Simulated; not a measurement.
## Run report: PtTe$_{2}$, single-point calculation

System: PtTe$_{2}$ (P-3m1, 12 atoms in the cell).
Method: DFT PBE+D3(BJ), scalar-relativistic, plane waves, PAW, no spin polarisation.

The structure derives from an entry of the Crystallography Open Database. It belongs to a series of runs on one base structure; here: the host in the larger cell, on the changed cell's mesh.

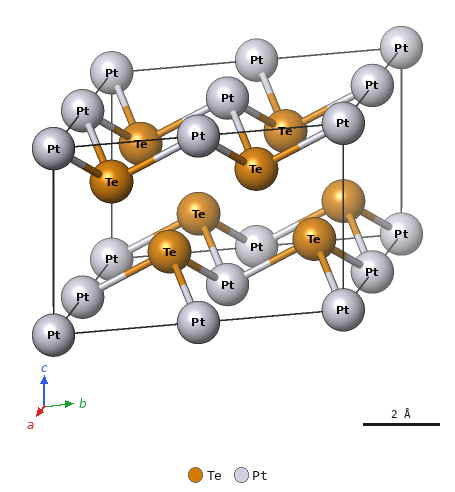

**Figure 1.** The input geometry (ball-and-stick view of the cell of the calculation, seen slightly off an axis). Near neighbours in the crystal (not all of them lie inside the picture): Te has 3 Pt at 2.71 Å; Pt has 6 Te at 2.71 Å.

### Input file
```yaml
crystal:
  lattice:
    - [8.1040425666, 0.0, 0.0]
    - [-4.0520212833, 7.018306736, 0.0]
    - [0.0, 0.0, 5.0939368903]
  atoms:
    - { symbol: Te, position: [0.1666666667, 0.3333333333, 0.26714907] }
    - { symbol: Te, position: [0.1666666667, 0.8333333333, 0.26714907] }
    - { symbol: Te, position: [0.6666666667, 0.3333333333, 0.26714907] }
    - { symbol: Te, position: [0.6666666667, 0.8333333333, 0.26714907] }
    - { symbol: Te, position: [0.3333333333, 0.1666666667, 0.73285093] }
    - { symbol: Te, position: [0.3333333333, 0.6666666667, 0.73285093] }
    - { symbol: Te, position: [0.8333333333, 0.1666666667, 0.73285093] }
    - { symbol: Te, position: [0.8333333333, 0.6666666667, 0.73285093] }
    - { symbol: Pt, position: [0.5, 0.5, 0.0] }
    - { symbol: Pt, position: [0.5, 0.0, 0.0] }
    - { symbol: Pt, position: [0.0, 0.5, 0.0] }
    - { symbol: Pt, position: [0.0, 0.0, 0.0] }
basis:
  ecutwfc: 420
kpoints:
  mp_grid: { grid: [6, 6, 6] }
hamiltonian:
  xc: pbe
  dispersion: d3bj
scf:
  occupations: { method: gaussian, width: 0.1 }
output:
  forces: true
  stress: true
  eigenvalues: true
```

Machine: 2 threads of Arm Neoverse V1, 24 GiB of memory available, shared host.

Launched with:
```bash
dft run input.yaml --threads 2 --pin off --max-ram 5120MiB --backend cpu --events-out ev --progress --plain --runs-dir out
```

### Log
```
Engine: dft, aarch64-unknown-linux-gnu
Pseudopotentials: kind: paw
Pseudopotential: Te, paw, valence charge 16, recommended cutoff 420 eV (normal), Te.paw
Pseudopotential: Pt, paw, valence charge 18, recommended cutoff 420 eV (normal), Pt.paw
Functional definition: PBE
  parameter kappa = 0.804
  parameter beta = 0.06672455060314922
  exchange = pbe_x(kappa = kappa, mu = beta*pi^2/3)
  correlation = pbe_c(beta = beta)
Crystal: 12 atoms, lattice volume = 289.726 Å³
Basis set: ecut = 420 eV, 5651 PW (Γ), exchange–correlation on 120×120×72 points (8 copies of the dense FFT grid, shifted against one another)
Bands: 120, of which v1, the nominal top of the filled ones, is band 100 counted from 1 (99 counted from 0)
Symmetry: 48 space group operations
Space group: P-3m1 (ITA 164), of the structure as read, at distance tolerance 6.6e-5 Å
k-points: 34 of 216
Non-local potential: Te, projectors of the file, l = 0: 2, l = 1: 2, l = 2: 2, l = 3: 2
Non-local potential: Pt, projectors of the file, l = 0: 3, l = 1: 2, l = 2: 2, l = 3: 1
PAW form: soft (Blöchl's): semilocal exchange-correlation on the pseudo side does not see the compensation charge
PAW one-centre angular grid: Te, 590 points (default); XC on 64 Gauss nodes
PAW one-centre angular grid: Pt, 590 points (default); XC on 64 Gauss nodes
Initial density: superposition of atomic densities (neutral atoms: chi_scale 0, normalization atom), corrected by the library's trained network
Initial wavefunctions: pseudopotential atomic-orbital guess
Functional: x = pbe(κ = 0.804, μ = 0.2195149727645171), c = pbe(β = 0.06672455060314922)
SCF iter   1: F=—  HF=-105942.963311 eV  |F-HF|=—  |Δ(HF+E_count)|=         —  Δρ=3.22e-3  dr2=3.03e-2  ethr=1.77e-3  ⟨swp⟩=6.2  Hψ=15170  notcnv=0  defer=78
preconditioner: auto → Kerker (q_TF=auto, 2.565 Å⁻¹)  [metal: Δε(μ)=0.040 eV  Ē_g=8.937 eV  σ=0.100 eV  W_gap=0.22  n_scr=70 (ndim 8)  ℏωp=20.5 eV  f_vac=0.010  D(μ)=4.66/eV (n_scr^D=26)]
SCF iter   2: F=—  HF=-105942.960876 eV  |F-HF|=—  |Δ(HF+E_count)|=   2.43e-3  Δρ=1.61e-3  dr2=8.12e-3  ethr=1.51e-5  ⟨swp⟩=2.0  Hψ=6168  notcnv=0  defer=97
SCF iter   3: F=—  HF=-105942.960505 eV  |F-HF|=—  |Δ(HF+E_count)|=   3.71e-4  Δρ=2.48e-4  dr2=2.61e-4  ethr=4.06e-6  ⟨swp⟩=2.0  Hψ=5086  notcnv=0  defer=97
SCF iter   4: F=—  HF=-105942.960543 eV  |F-HF|=—  |Δ(HF+E_count)|=   3.75e-5  Δρ=6.82e-5  dr2=3.02e-5  ethr=1.30e-7  ⟨swp⟩=2.0  Hψ=5177  notcnv=0  defer=97
SCF iter   5: F=—  HF=-105942.960764 eV  |F-HF|=—  |Δ(HF+E_count)|=   2.22e-4  Δρ=2.54e-5  dr2=4.66e-6  ethr=1.51e-8  ⟨swp⟩=2.9  Hψ=6858  notcnv=0  defer=97
SCF iter   6: F=—  HF=-105942.960764 eV  |F-HF|=—  |Δ(HF+E_count)|=   5.78e-7  Δρ=9.91e-6  dr2=6.03e-7  ethr=2.33e-9  ⟨swp⟩=2.1  Hψ=5335  notcnv=0  defer=97
SCF iter   7: F=-105942.960764 eV  HF=-105942.960764 eV  |F-HF|=3.14e-8  |Δ(HF+E_count)|=   1.57e-7  Δρ=3.29e-6  dr2=5.44e-8  ethr=5.00e-11  ⟨swp⟩=11.6  Hψ=18680  notcnv=0
SCF 1 converged in 7 iterations: F = -105942.960764 eV  dr2 = 5.44e-8
  greatest PAW one-centre occupation: 1.000 electrons in one spin orbital (limit 2), on the Pt atom at site 11 (counted from 0), in its partial waves of l = 0
```

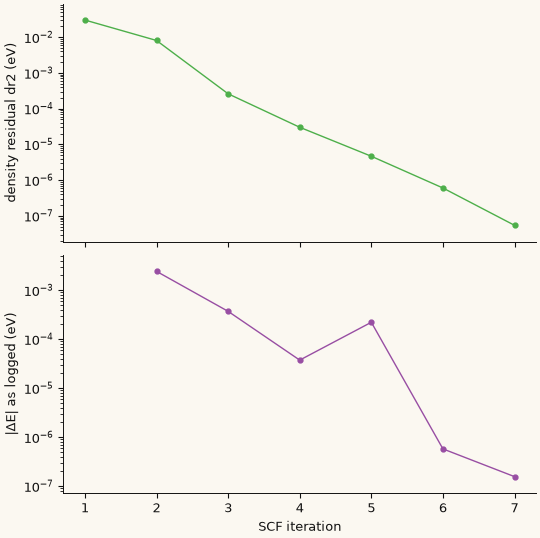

**Figure 2.** Convergence of the self-consistent field: density residual dr2 and size of the energy change against the SCF iteration. The residual falls at every step.

```
SCF converged after 7 iterations
Free energy (F): -105942.960764 eV
Harris-Foulkes:  -105942.960764 eV  (|F-HF|=3.14e-8)
Internal energy: -105942.937287 eV  (E = F + TS)
E sigma→0 (E₀):  -105942.949025 eV
Entropy (-TS):   -0.023477 eV (-1.956 meV/atom)
Fermi energy:    13.996153 eV
--- Per-component energies (eV) ---
  E_band       = -2743.871738
  E_kinetic    = 4006.466158
  E_local      = -17369.612633  (includes V_loc(G=0)·N_el)
  E_nonlocal   = -1685.442151
  E_hartree    = 9278.200195
  E_xc         = -2047.939559
  E_vxc        = -2053.498337  (∫ρ·V_xc dr)
  E_paw        = -75117.290844  (= ΣΔE_a)
  E_vpaw       = -4198.171957  (= ΣTr[D̂ρ^β])
  E_aug_tail   = -0.000497  (compensation charges beyond the density's cutoff)
  E_ewald      = -23000.523706
  E_disp       = -6.794250  (pairwise vdW)
  E_smearing   = -0.023477  (= −TS)
  E_closure    = -0.000000  (closes the sum)
  Σ components = -105942.960764   (vs F -105942.960764, Δ=0.00e0)
--- Forces (eV/Å), atoms counted from 1 ---
  atom   1  Te     0.00000000     0.00000000     0.00214101
  atom   2  Te     0.00000000     0.00000000     0.00214101
  atom   3  Te     0.00000000     0.00000000     0.00214101
  atom   4  Te     0.00000000     0.00000000     0.00214101
  atom   5  Te    -0.00000000    -0.00000000    -0.00214101
  atom   6  Te    -0.00000000    -0.00000000    -0.00214101
  atom   7  Te    -0.00000000    -0.00000000    -0.00214101
  atom   8  Te     0.00000000    -0.00000000    -0.00214101
  atom   9  Pt     0.00000000    -0.00000000    -0.00000000
  atom  10  Pt     0.00000000    -0.00000000    -0.00000000
  atom  11  Pt     0.00000000     0.00000000     0.00000000
  atom  12  Pt     0.00000000     0.00000000     0.00000000
  max |Σ_I F_I| component: 1.73e-18 eV/Å
--- Stress (GPa, compression-positive) ---
        0.008761       0.000000       0.000000
        0.000000       0.008761       0.000000
       -0.000000       0.000000      -0.077313
  P = ⅓ Tr σ = -0.0199 GPa (-0.199 kbar)
--- Band table (eV; the first three rows and the last of 34) ---
  k-point 0: bands = ["-85.0573", "-85.0573", "-85.0573", "-85.0573", "-39.3207", "-39.3207", "-39.3207", "-39.3186", "-39.3186", "-39.3186", "-39.3178", "-39.3178", "-39.2351", "-39.2348", "-39.2348", "-39.2348", "-23.5783", "-23.5783", "-23.5772", "-23.5772", "-23.5772", "-23.5732", "-23.5732", "-23.5732", "-23.5667", "-23.5667", "-23.5667", "-23.5655", "-23.5623", "-23.5623", "-23.5623", "-23.5582", "-23.5561", "-23.5561", "-23.5548", "-23.5548", "-23.5546", "-23.5546", "-23.5546", "-23.5541", "-23.5541", "-23.5541", "-23.5529", "-23.5529", "-23.5529", "-23.5510", "-23.5510", "-23.5510", "-23.5496", "-23.5496", "-23.5496", "-23.5470", "-23.5470", "-23.5468", "-23.5468", "-23.5468", "-0.0776", "1.8195", "1.8195", "1.8195", "2.2776", "2.2776", "2.2776", "3.5367", "7.2617", "7.3866", "7.3866", "7.3866", "8.3630", "8.3630", "9.0383", "9.0383", "9.0383", "9.2882", "9.2882", "9.2882", "10.2592", "10.2592", "10.2592", "10.3175", "10.3175", "10.4596", "10.4596", "10.4596", "10.6206", "10.6206", "10.6206", "10.6737", "10.6737", "10.6737", "10.7760", "10.7760", "10.7760", "11.1390", "11.1390", "11.1390", "11.3564", "13.5279", "13.5279", "14.0991", "14.0991", "14.0991", "14.7813", "14.7813", "15.6075", "16.6360", "16.6733", "16.6733", "16.6733", "18.0091", "18.0091", "18.0091", "18.2181", "19.5021", "19.5021", "19.5021", "19.5419", "19.5419", "19.5419", "19.7979"]
  k-point 1: bands = ["-85.0573", "-85.0573", "-85.0573", "-85.0573", "-39.3207", "-39.3207", "-39.3207", "-39.3186", "-39.3186", "-39.3186", "-39.3178", "-39.3178", "-39.2351", "-39.2348", "-39.2348", "-39.2348", "-23.5772", "-23.5772", "-23.5764", "-23.5764", "-23.5764", "-23.5730", "-23.5730", "-23.5730", "-23.5666", "-23.5666", "-23.5666", "-23.5653", "-23.5609", "-23.5609", "-23.5609", "-23.5586", "-23.5586", "-23.5583", "-23.5563", "-23.5563", "-23.5563", "-23.5553", "-23.5553", "-23.5553", "-23.5529", "-23.5529", "-23.5515", "-23.5515", "-23.5515", "-23.5506", "-23.5506", "-23.5506", "-23.5504", "-23.5504", "-23.5504", "-23.5475", "-23.5475", "-23.5472", "-23.5472", "-23.5472", "0.0659", "1.8412", "1.8412", "1.8412", "2.3267", "2.3267", "2.3267", "3.0452", "7.2541", "7.2541", "7.2541", "7.8573", "8.3928", "8.3928", "8.8434", "8.8434", "8.8434", "8.9138", "8.9138", "8.9138", "10.2242", "10.2242", "10.2242", "10.3045", "10.3045", "10.5338", "10.5338", "10.5338", "10.5834", "10.5834", "10.5834", "10.7148", "10.7148", "10.7148", "10.7860", "10.7860", "10.7860", "11.3926", "11.7881", "11.7881", "11.7881", "13.2351", "13.2351", "14.7708", "14.7708", "14.7708", "14.8664", "15.1791", "15.1791", "15.9434", "15.9434", "15.9434", "16.8590", "17.7473", "17.7473", "17.7473", "18.3033", "18.3033", "18.3033", "18.7710", "19.8195", "19.8195", "20.7121", "20.7121"]
  k-point 2: bands = ["-85.0573", "-85.0573", "-85.0573", "-85.0573", "-39.3207", "-39.3207", "-39.3207", "-39.3186", "-39.3186", "-39.3186", "-39.3178", "-39.3178", "-39.2351", "-39.2349", "-39.2349", "-39.2349", "-23.5747", "-23.5747", "-23.5747", "-23.5745", "-23.5745", "-23.5720", "-23.5720", "-23.5720", "-23.5669", "-23.5669", "-23.5669", "-23.5650", "-23.5618", "-23.5618", "-23.5593", "-23.5593", "-23.5593", "-23.5585", "-23.5566", "-23.5566", "-23.5566", "-23.5562", "-23.5562", "-23.5562", "-23.5533", "-23.5533", "-23.5533", "-23.5516", "-23.5516", "-23.5509", "-23.5509", "-23.5509", "-23.5504", "-23.5504", "-23.5504", "-23.5483", "-23.5483", "-23.5479", "-23.5479", "-23.5479", "0.4856", "1.8878", "1.8878", "1.8878", "2.1156", "2.4291", "2.4291", "2.4291", "6.9757", "6.9757", "6.9757", "8.3091", "8.3091", "8.3091", "8.4546", "8.4546", "8.7314", "8.7314", "8.7314", "8.9963", "9.8018", "9.8018", "9.8018", "10.2821", "10.2821", "10.5977", "10.5977", "10.5977", "10.6363", "10.6363", "10.6363", "10.7944", "10.7944", "10.7944", "11.3814", "11.3814", "11.3814", "11.5220", "12.7824", "12.7824", "12.7824", "12.8300", "12.8300", "13.5184", "14.8050", "14.8050", "14.8050", "15.6046", "15.6046", "15.6046", "15.8721", "15.8721", "17.4397", "17.4397", "17.4397", "17.5973", "18.4062", "18.4062", "18.4062", "19.3444", "19.3444", "19.5481", "21.4664", "21.8418"]
  k-point 33: bands = ["-85.0573", "-85.0573", "-85.0573", "-85.0573", "-39.3199", "-39.3199", "-39.3195", "-39.3195", "-39.3195", "-39.3184", "-39.3184", "-39.3184", "-39.2349", "-39.2349", "-39.2349", "-39.2348", "-23.5746", "-23.5746", "-23.5746", "-23.5727", "-23.5727", "-23.5727", "-23.5709", "-23.5695", "-23.5695", "-23.5642", "-23.5642", "-23.5642", "-23.5606", "-23.5606", "-23.5606", "-23.5598", "-23.5598", "-23.5598", "-23.5583", "-23.5583", "-23.5583", "-23.5569", "-23.5539", "-23.5539", "-23.5535", "-23.5532", "-23.5532", "-23.5526", "-23.5510", "-23.5510", "-23.5510", "-23.5502", "-23.5502", "-23.5502", "-23.5502", "-23.5502", "-23.5502", "-23.5494", "-23.5494", "-23.5494", "1.7472", "1.7472", "1.7472", "1.7526", "1.7526", "1.7526", "2.2983", "2.2983", "7.8197", "7.8197", "7.8197", "7.9081", "7.9081", "8.1779", "8.1779", "8.1779", "8.2333", "9.1775", "9.1775", "9.1775", "9.6020", "9.6020", "9.6020", "9.6898", "10.0649", "10.0649", "10.1515", "10.1515", "10.1515", "10.5902", "10.7707", "10.7707", "10.7707", "11.3305", "11.3305", "12.1790", "12.1790", "12.1790", "12.4215", "12.4215", "12.4215", "12.7088", "12.7088", "12.7088", "14.3461", "14.3461", "14.3461", "15.7658", "15.7658", "15.7658", "16.7001", "16.7001", "18.4300", "18.4300", "18.4300", "18.8661", "18.8661", "18.8661", "19.9022", "20.7392", "20.7392", "20.7392", "20.8903", "20.9182"]
```

### Summary

```json
{"quantity": "outcome", "value": "converged"}
{"quantity": "space group (tolerance 0.01 Å)", "value": "P-3m1 (164)"}
{"quantity": "electrons treated", "value": "200"}
{"quantity": "free energy", "value": "−105942.9608 eV"}
{"quantity": "Fermi energy", "value": "13.996 eV"}
{"quantity": "gap on the k-point mesh", "value": "none (metallic)"}
{"quantity": "pressure", "value": "−0.02 GPa"}
{"quantity": "largest force (length of the vector)", "value": "0.002 eV/Å"}
{"quantity": "wall time", "value": "31 s (CPU time 61 s)"}
{"quantity": "peak memory", "value": "1.2 GiB"}
```

### Remarks

Spin–orbit coupling is left out, which matters for Pt.
